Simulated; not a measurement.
ZnS

```yaml
crystal:
  lattice:
    - [3.87300, 0.00000, 0.00000]
    - [-1.93650, 3.35412, 0.00000]
    - [0.00000, 0.00000, 6.34309]
  atoms:
    - { symbol: Zn, position: [0.33333, 0.66667, 0.00000] }
    - { symbol: Zn, position: [0.66667, 0.33333, 0.50000] }
    - { symbol: S, position: [0.33333, 0.66667, 0.37480] }
    - { symbol: S, position: [0.66667, 0.33333, 0.87480] }
```

Space group P6₃mc.

Level of theory: DFT, PBE, plane-wave PAW, default files, scalar-relativistic, frozen cores.

Predict the valence pseudo-density and electron localisation function between the atoms.

Zn–S (2.38 Å): ρ at the midpoint is about 0.46 e/Å³; the ELF peaks at about 0.90 in the valence shell of S, 0.9 Å from its nucleus, and is about 0.55 at the midpoint.

Does the calculation give a band gap?

It is gapped, with a Kohn–Sham gap of 2.0 eV on the k-point mesh, an upper bound to the gap of this method.

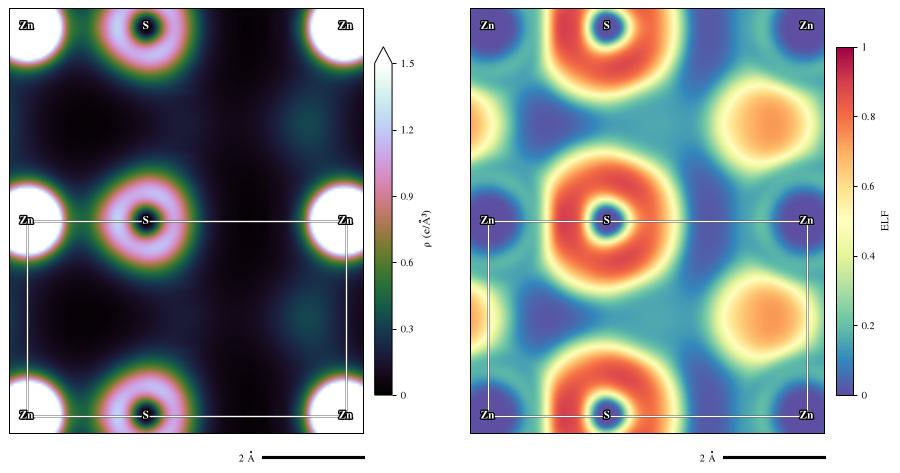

Computed valence pseudo-density and electron localisation function on the (11̄0) plane of the conventional cell, in this order. 

The density is the valence pseudo-density of a PAW calculation; it isn't the true density close to the nuclei.

Time and hardware: the run behind this (4 atoms in its input) took 62 s of wall time on one thread of Intel Xeon at 2.5 GHz (Skylake/Cascade Lake), with a peak memory of 0.47 GiB. The command was `dft run input.yaml --threads 1 --pin off --max-ram 3072MiB --backend cpu --events-out ev --progress --plain --runs-dir out`. The host was shared, so the time is rough. The program was a development build.
